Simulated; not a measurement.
# Dopants and impurities in CaF₂

Foreign atoms in CaF₂ (Fm3̄m): B on a Ca site (B_Ca); In on a Ca site (In_Ca); Au on a Ca site (Au_Ca); Cs on a Ca site (Cs_Ca); Sn on a Ca site (Sn_Ca); Be on a Ca site (Be_Ca). All were run with PBEsol. Each line is the lowest formation energy of one defect, its slope the charge, its dots the transition levels. Chemical potentials are those of the pure elements.

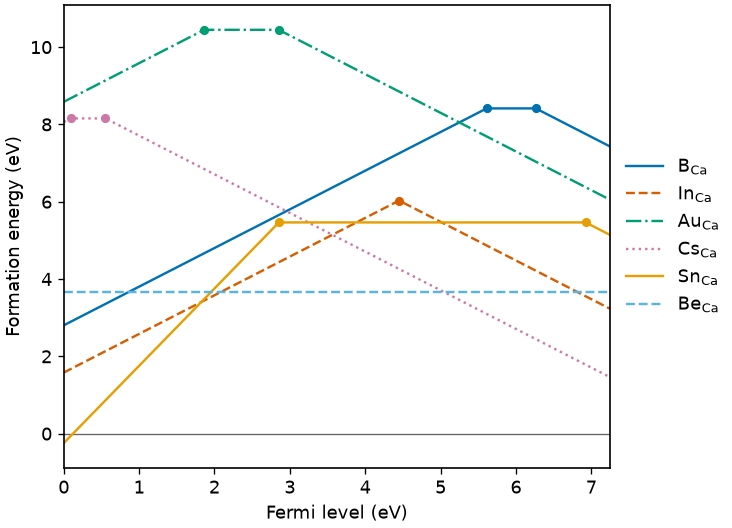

B_Ca, In_Ca, Au_Ca and Sn_Ca can act either way, depending on the Fermi level.

| defect | charge states | transition levels above the valence edge (eV) |
| --- | --- | --- |
| B_Ca | +1 to −1 | +1/0 at 5.61 and 0/−1 at 6.26 |
| In_Ca | +1 to −1 | +1/−1 at 4.45 |
| Au_Ca | +1 to −1 | +1/0 at 1.86 and 0/−1 at 2.85 |
| Cs_Ca | +1 to −1 | +1/0 at 0.09 and 0/−1 at 0.55 |
| Sn_Ca | +2 to −1 | +2/0 at 2.85 and 0/−1 at 6.92 |
| Be_Ca | 0 to −1 | none, 0 throughout |

Charged states carry finite-size corrections of up to 0.94 eV. Levels within about 0.2 eV of a band edge can't be told from shallow ones in a cell of 81 atoms. The gap of 7.25 eV is that of PBEsol, which is as a rule too small; with a hybrid functional levels can move by an eV or more too. Compounds of the foreign elements can set lower chemical potentials, which raises each defect's energy by an amount of its own and leaves its levels alone; so compare slopes and levels rather than heights.

Unless a measurement is named, the values are calculated.

Wall times in the study that this comes from, which may hold more runs than are used here, on shared hosts:

| run | level | formula | atoms | charge | k-mesh | cutoff | hardware | runs | wall time |
| --- | --- | --- | --- | --- | --- | --- | --- | --- | --- |
| relaxation of atoms | PBEsol | various | various | -1 to +1 | 1×1×1 | 420 eV | 4 threads of Arm Neoverse V1 | 11 | 25 s to 10 min each |
| relaxation of atoms | PBEsol, spin-polarised | various | 81 | -1 to +1 | 1×1×1 | 420 eV | 4 threads of Arm Neoverse V1 | 6 | 3.3 to 23 min each |
| SCF and bands | PBEsol | CaF2 | 3 | 0 | 9×9×9 | 420 eV | 4 threads of Arm Neoverse V1 | 8 | 1 to 1.1 s each |
| SCF, from a saved state | PBEsol | various | 81 | -1 to +1 | 2×2×2 | 420 eV | 4 threads of Arm Neoverse V1 | 9 | 2.5 to 3.2 min each |
| SCF, from a saved state | PBEsol, spin-polarised | Ca26BF54; Ca26InF54; Ca26AuF54 | 81 | 0 | 2×2×2 | 420 eV | 4 threads of Arm Neoverse V1 | 7 | 6.9 to 11 min each |
| SCF and fields at the nuclei, from a saved state | PBEsol, spin-polarised | various | 81 | -1 to +1 | 2×2×2 | 420 eV | 4 threads of Arm Neoverse V1 | 6 | 4.9 to 7 min each |
| SCF | PBEsol | CaF2 | 81 | 0 | 2×2×2 | 420 eV | 4 threads of Arm Neoverse V1 | 4 | 47 to 56 s each |
| place-levels (post-processing) | PBEsol | various | 81 | 0 | – | – | 4 threads of Arm Neoverse V1 | 4 | 0.48 to 0.77 s each |
| relaxation of atoms | PBEsol | CsCa26F54; CaF2 | various | -1 to +1 | 1×1×1 | 420 eV | 4 threads of Arm Neoverse V2 | 3 | 23 s to 4.8 min each |
| relaxation of atoms | PBEsol, spin-polarised | CsCa26F54 | 81 | 0 to +1 | 1×1×1 | 420 eV | 4 threads of Arm Neoverse V2 | 2 | 5.9 to 12 min each |
| SCF and bands | PBEsol | CaF2 | 3 | 0 | 9×9×9 | 420 eV | 4 threads of Arm Neoverse V2 | 2 | 0.85 s each |
| SCF, from a saved state | PBEsol | CsCa26F54 | 81 | -1 to +1 | 2×2×2 | 420 eV | 4 threads of Arm Neoverse V2 | 2 | 2.2 to 2.3 min each |
| SCF, from a saved state | PBEsol, spin-polarised | CsCa26F54 | 81 | 0 | 2×2×2 | 420 eV | 4 threads of Arm Neoverse V2 | 3 | 5.8 to 7.5 min each |
| SCF and fields at the nuclei, from a saved state | PBEsol, spin-polarised | CsCa26F54 | 81 | 0 to +1 | 2×2×2 | 420 eV | 4 threads of Arm Neoverse V2 | 2 | 4.8 to 5.9 min each |
| SCF | PBEsol | CaF2 | 81 | 0 | 2×2×2 | 420 eV | 4 threads of Arm Neoverse V2 | 1 | 37 s |
| place-levels (post-processing) | PBEsol | CsCa26F54 | 81 | 0 | – | – | 4 threads of Arm Neoverse V2 | 1 | 0.53 s |
| relaxation of atoms | PBEsol, spin-polarised | Ca26SnF54 | 81 | -1 to +1 | 1×1×1 | 420 eV | 8 threads of Intel Xeon Platinum 8259CL at 2.50GHz (Skylake/Cascade Lake) | 2 | 75 s to 2.5 min each |
| relaxation of atoms | PBEsol | Ca26SnF54; CaF2 | 81 | 0 to +2 | 1×1×1 | 420 eV | 8 threads of Intel Xeon Platinum 8259CL at 2.50GHz (Skylake/Cascade Lake) | 3 | 12 to 46 s each |
| SCF and bands | PBEsol | CaF2 | 3 | 0 | 9×9×9 | 420 eV | 8 threads of Intel Xeon Platinum 8259CL at 2.50GHz (Skylake/Cascade Lake) | 2 | 0.93 to 0.94 s each |
| SCF and fields at the nuclei, from a saved state | PBEsol, spin-polarised | Ca26SnF54 | 81 | -1 to +1 | 2×2×2 | 420 eV | 8 threads of Intel Xeon Platinum 8259CL at 2.50GHz (Skylake/Cascade Lake) | 2 | 1.8 to 2.1 min each |
| SCF, from a saved state | PBEsol | Ca26SnF54 | 81 | 0 to +2 | 2×2×2 | 420 eV | 8 threads of Intel Xeon Platinum 8259CL at 2.50GHz (Skylake/Cascade Lake) | 5 | 54 to 57 s each |
| SCF | PBEsol | CaF2 | 81 | 0 | 2×2×2 | 420 eV | 8 threads of Intel Xeon Platinum 8259CL at 2.50GHz (Skylake/Cascade Lake) | 1 | 18 s |
| place-levels (post-processing) | PBEsol | Ca26SnF54 | 81 | 0 | – | – | 8 threads of Intel Xeon Platinum 8259CL at 2.50GHz (Skylake/Cascade Lake) | 1 | 0.95 s |

Each time is that of one step. Some steps read the files of earlier runs, which need not all be listed here.
